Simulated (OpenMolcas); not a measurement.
Run report: Mn²⁺, multiconfigurational calculation

- system: Mn²⁺, among 5 point charges of −0.75 e at 2.04 Å, square pyramid (C4v), axial distortion 1.17, whose field is part of the energies.
- method: state-averaged SS-CASPT2, IPEA shift 0.25, imaginary shift 0.1 hartree, closed shells 3s 3p correlated, active space 5 electrons in the shell 3d, basis ANO-RCC-VDZP, DKH2 scalar Hamiltonian, spin-orbit coupling by RASSI with atomic mean-field integrals (OpenMolcas)

## The input
```
&GATEWAY
Coord
1

Mn 0.0 0.0 0.0
Basis=ANO-RCC-VDZP
Group=NoSym
NoMove
AngMom=0.0 0.0 0.0
AMFI
XField
5 Angstrom 0
2.040000 0.000000 0.000000 -0.750000
0.000000 2.040000 0.000000 -0.750000
-2.040000 0.000000 0.000000 -0.750000
0.000000 -2.040000 0.000000 -0.750000
0.000000 0.000000 2.386800 -0.750000
&SEWARD
&RASSCF
FileOrb=start.orb
Symmetry=1
Spin=6
nActEl=5 0 0
Inactive=9
Ras2=5
CIRoot=1 1 1
SDav=1
CIMx=300
Iter=120 100
PrWF=0.3
OrbListing=Nothing
MaxOrb=0
>>> COPY $Project.JobIph JOB001
&RASSCF
FileOrb=start.orb
Symmetry=1
Spin=4
nActEl=5 0 0
Inactive=9
Ras2=5
CIRoot=24 24 1
SDav=24
CIMx=300
Iter=120 100
PrWF=0.3
OrbListing=Nothing
MaxOrb=0
>>> COPY $Project.JobIph JOB002
&RASSCF
FileOrb=start.orb
Symmetry=1
Spin=2
nActEl=5 0 0
Inactive=9
Ras2=5
CIRoot=75 75 1
SDav=75
CIMx=300
Iter=120 100
PrWF=0.3
OrbListing=Nothing
MaxOrb=0
>>> COPY $Project.JobIph JOB003
&RASSI
NrOfJobIphs=3 1 24 75
1
1 2 3 4 5 6 7 8 9 10 11 12 13 14 15 16 17 18 19 20 21 22 23 24
1 2 3 4 5 6 7 8 9 10 11 12 13 14 15 16 17 18 19 20 21 22 23 24 25 26 27
28 29 30 31 32 33 34 35 36 37 38 39 40 41 42 43 44 45 46 47 48 49 50 51
52 53 54 55 56 57 58 59 60 61 62 63 64 65 66 67 68 69 70 71 72 73 74 75
IphNames
JOB001
JOB002
JOB003
EJob
SpinOrbit
DIPRint=1.0
SOCoupling=1000.0
Subsets=2
Property=9
'ANGMOM' 1 'ANGMOM' 2 'ANGMOM' 3 'MLTPL  1' 1 'MLTPL  1' 2 'MLTPL  1' 3
'AMFI' 1 'AMFI' 2 'AMFI' 3
SOProperty=3
'ANGMOM' 1 'ANGMOM' 2 'ANGMOM' 3
>>> COPY JOB001 $Project.JobIph
&CASPT2
Multistate=1 1
Frozen=5
IPEA=0.25
Imaginary=0.1
MaxIter=60
WThr=0.0 0.3 0.05
PrWF=0.5
NoMix
>>> COPY JOB002 $Project.JobIph
&CASPT2
Multistate=24 1 2 3 4 5 6 7 8 9 10 11 12 13 14 15 16 17 18 19 20 21 22
23 24
NoMult
Frozen=5
IPEA=0.25
Imaginary=0.1
MaxIter=60
WThr=0.0 0.3 0.05
PrWF=0.5
NoMix
>>> COPY JOB003 $Project.JobIph
&CASPT2
Multistate=75 1 2 3 4 5 6 7 8 9 10 11 12 13 14 15 16 17 18 19 20 21 22
23 24 25 26 27 28 29 30 31 32 33 34 35 36 37 38 39 40 41 42 43 44 45 46
47 48 49 50 51 52 53 54 55 56 57 58 59 60 61 62 63 64 65 66 67 68 69 70
71 72 73 74 75
NoMult
Frozen=5
IPEA=0.25
Imaginary=0.1
MaxIter=60
WThr=0.0 0.3 0.05
PrWF=0.5
NoMix
```

The file start.orb holds starting orbitals from an earlier step. A driver script formed the levels outside the program, from RASSI's spin-orbit matrix and the CASPT2 energies (for multi-state variants, the effective Hamiltonian), averaged over the components of each term or state. The log and the time are those of the CASPT2 step.

Hardware: 1 thread of Arm Neoverse V2, 24 GiB of memory available, shared host.

Launched with:
```bash
OMP_NUM_THREADS=1 MOLCAS_MEM=1689 MOLCAS_PROJECT=a pymolcas a.inp > a.log  # once for each step of the input, in one work folder
```

## Output (extracts)
```
--- CASPT2 ---
Orbital specifications:
      -----------------------

      Symmetry species                           1
                                                 a
      Frozen orbitals                            5
      Inactive orbitals                          4
      Active orbitals                            5
      Secondary orbitals                        20
      Deleted orbitals                           0
      Number of basis functions                 34
Type of calculation                        SS-CASPT2
      Fock operator                              state-specific
      IPEA shift                                 0.25
      Real shift                                 0.00
      Imaginary shift                            0.10
      The input orbitals will be transformed to quasi-canonical
Reference energy:       -1158.4946469602
      E2 (Non-variational):      -0.3064613789
      Shift correction:          -0.0001457815
      E2 (Variational):          -0.3066071603
      Total energy:           -1158.8012541206
      Residual norm:              0.0000004807
      Reference weight:           0.94724
      Contributions to the CASPT2 correlation energy
      Active & Virtual Only:         -0.0671782653
      One Inactive Excited:          -0.1511386864
      Two Inactive Excited:          -0.0881444272
::    CASPT2 Root  1     Total energy:  -1158.80125412
--- CASPT2 ---
Orbital specifications:
      -----------------------

      Symmetry species                           1
                                                 a
      Frozen orbitals                            5
      Inactive orbitals                          4
      Active orbitals                            5
      Secondary orbitals                        20
      Deleted orbitals                           0
      Number of basis functions                 34
Type of calculation                        SS-CASPT2
      Fock operator                              state-specific
      IPEA shift                                 0.25
      Real shift                                 0.00
      Imaginary shift                            0.10
      The input orbitals will be transformed to quasi-canonical
Reference energy:       -1158.3530919060
      E2 (Non-variational):      -0.3205627440
      Shift correction:          -0.0001966736
      E2 (Variational):          -0.3207594175
      Total energy:           -1158.6738513235
      Residual norm:              0.0000002861
      Reference weight:           0.94300
      Contributions to the CASPT2 correlation energy
      Active & Virtual Only:         -0.0734389971
      One Inactive Excited:          -0.1588832409
      Two Inactive Excited:          -0.0882405060
Reference energy:       -1158.3530919060
      E2 (Non-variational):      -0.3205627394
      Shift correction:          -0.0001966735
      E2 (Variational):          -0.3207594129
      Total energy:           -1158.6738513189
      Residual norm:              0.0000002861
      Reference weight:           0.94300
      Contributions to the CASPT2 correlation energy
      Active & Virtual Only:         -0.0734389916
      One Inactive Excited:          -0.1588832410
      Two Inactive Excited:          -0.0882405068
::    CASPT2 Root  1     Total energy:  -1158.67385132
::    CASPT2 Root  2     Total energy:  -1158.67385132
::    CASPT2 Root  3     Total energy:  -1158.67129720
::    CASPT2 Root  4     Total energy:  -1158.67356000
::    CASPT2 Root  5     Total energy:  -1158.67201233
::    CASPT2 Root  6     Total energy:  -1158.67180606
::    CASPT2 Root  7     Total energy:  -1158.67180606
::    CASPT2 Root  8     Total energy:  -1158.67076306
::    CASPT2 Root  9     Total energy:  -1158.66864500
::    CASPT2 Root 10     Total energy:  -1158.66284876
::    CASPT2 Root 11     Total energy:  -1158.66284876
::    CASPT2 Root 12     Total energy:  -1158.64974738
::    CASPT2 Root 13     Total energy:  -1158.64892274
::    CASPT2 Root 14     Total energy:  -1158.64689439
::    CASPT2 Root 15     Total energy:  -1158.64206199
::    CASPT2 Root 16     Total energy:  -1158.63980246
::    CASPT2 Root 17     Total energy:  -1158.63980246
::    CASPT2 Root 18     Total energy:  -1158.58785944
::    CASPT2 Root 19     Total energy:  -1158.58656687
::    CASPT2 Root 20     Total energy:  -1158.58656687
::    CASPT2 Root 21     Total energy:  -1158.58517659
::    CASPT2 Root 22     Total energy:  -1158.57863001
::    CASPT2 Root 23     Total energy:  -1158.57863000
::    CASPT2 Root 24     Total energy:  -1158.57520541
--- CASPT2 ---
Orbital specifications:
      -----------------------

      Symmetry species                           1
                                                 a
      Frozen orbitals                            5
      Inactive orbitals                          4
      Active orbitals                            5
      Secondary orbitals                        20
      Deleted orbitals                           0
      Number of basis functions                 34
Type of calculation                        SS-CASPT2
      Fock operator                              state-specific
      IPEA shift                                 0.25
      Real shift                                 0.00
      Imaginary shift                            0.10
      The input orbitals will be transformed to quasi-canonical
Reference energy:       -1158.2918942164
      E2 (Non-variational):      -0.3210426447
      Shift correction:          -0.0001654336
      E2 (Variational):          -0.3212080782
      Total energy:           -1158.6131022947
      Residual norm:              0.0000009059
      Reference weight:           0.94325
      Contributions to the CASPT2 correlation energy
      Active & Virtual Only:         -0.0715856764
      One Inactive Excited:          -0.1670288220
      Two Inactive Excited:          -0.0824281463
Reference energy:       -1158.2915920298
      E2 (Non-variational):      -0.3217793324
      Shift correction:          -0.0001909808
      E2 (Variational):          -0.3219703132
      Total energy:           -1158.6135623431
      Residual norm:              0.0000001401
      Reference weight:           0.94264
      Contributions to the CASPT2 correlation energy
      Active & Virtual Only:         -0.0718907872
      One Inactive Excited:          -0.1673657615
      Two Inactive Excited:          -0.0825227837
::    CASPT2 Root  1     Total energy:  -1158.61310229
::    CASPT2 Root  2     Total energy:  -1158.61356234
::    CASPT2 Root  3     Total energy:  -1158.61356234
::    CASPT2 Root  4     Total energy:  -1158.61265575
::    CASPT2 Root  5     Total energy:  -1158.61168752
::    CASPT2 Root  6     Total energy:  -1158.61199229
::    CASPT2 Root  7     Total energy:  -1158.61220510
::    CASPT2 Root  8     Total energy:  -1158.61220510
::    CASPT2 Root  9     Total energy:  -1158.61228359
::    CASPT2 Root 10     Total energy:  -1158.61063732
::    CASPT2 Root 11     Total energy:  -1158.61084434
::    CASPT2 Root 12     Total energy:  -1158.61084434
::    CASPT2 Root 13     Total energy:  -1158.61058529
::    CASPT2 Root 14     Total energy:  -1158.60565750
::    CASPT2 Root 15     Total energy:  -1158.60198019
::    CASPT2 Root 16     Total energy:  -1158.60198018
::    CASPT2 Root 17     Total energy:  -1158.59916039
::    CASPT2 Root 18     Total energy:  -1158.60182997
::    CASPT2 Root 19     Total energy:  -1158.59547326
::    CASPT2 Root 20     Total energy:  -1158.59484708
::    CASPT2 Root 21     Total energy:  -1158.59484708
::    CASPT2 Root 22     Total energy:  -1158.59313581
::    CASPT2 Root 23     Total energy:  -1158.59313581
::    CASPT2 Root 24     Total energy:  -1158.59175213
::    CASPT2 Root 25     Total energy:  -1158.58214872
::    CASPT2 Root 26     Total energy:  -1158.58370000
::    CASPT2 Root 27     Total energy:  -1158.58125712
::    CASPT2 Root 28     Total energy:  -1158.58125712
::    CASPT2 Root 29     Total energy:  -1158.58020507
::    CASPT2 Root 30     Total energy:  -1158.57869301
```

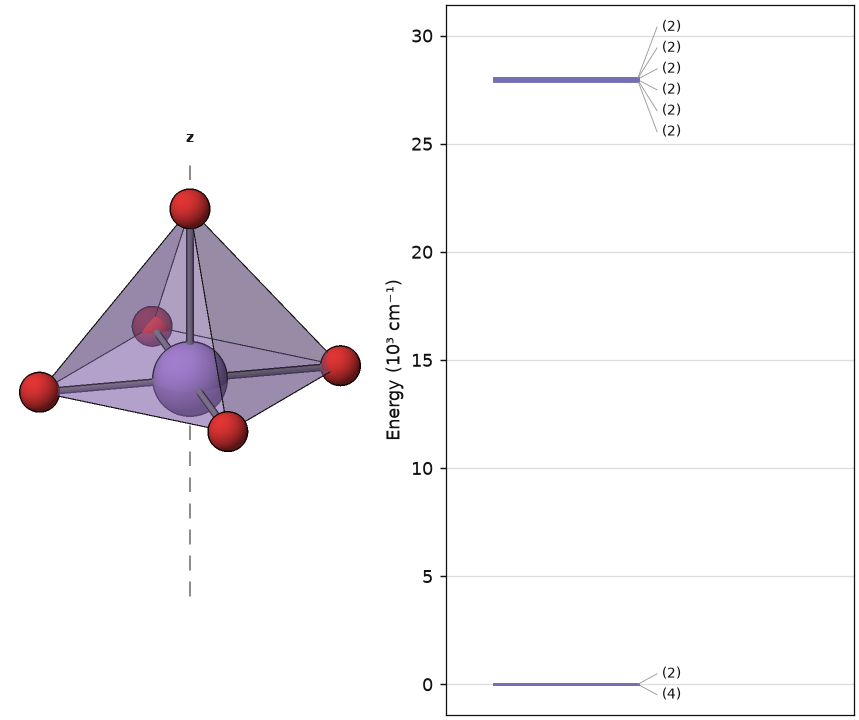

Fig. 1: Mn²⁺ (3d⁵) among 5 point charges of −0.75 e at 2.04 Å, arranged as: square pyramid (C4v), axial distortion 1.17, with its levels. Labels give the representation in O, Td, D4 or D3 as the site allows (double group for half-integer spin) where it could be assigned and, in brackets, the degeneracy; spin-free states, where drawn, share the zero of the spin-orbit levels. The ground level is 4-fold degenerate, 100 % from states of spin multiplicity 6. The next level lies at 0.051 cm⁻¹.

## Key numbers

```tsv
quantity	value
outcome	converged
energy of the lowest spin-free term	−1158.80125 hartree
energy of the lowest spin-orbit level	−1158.80133 hartree
CASPT2 correlation energy	−0.3066 hartree
largest spread among components of a term	0.0 cm⁻¹
lowest reference weight	0.933
wall time	8 s
```

## Notes

To bear in mind: point charges lack covalency, field too small at true ligand charges; small active space favours high spin, ground spin may be wrong.
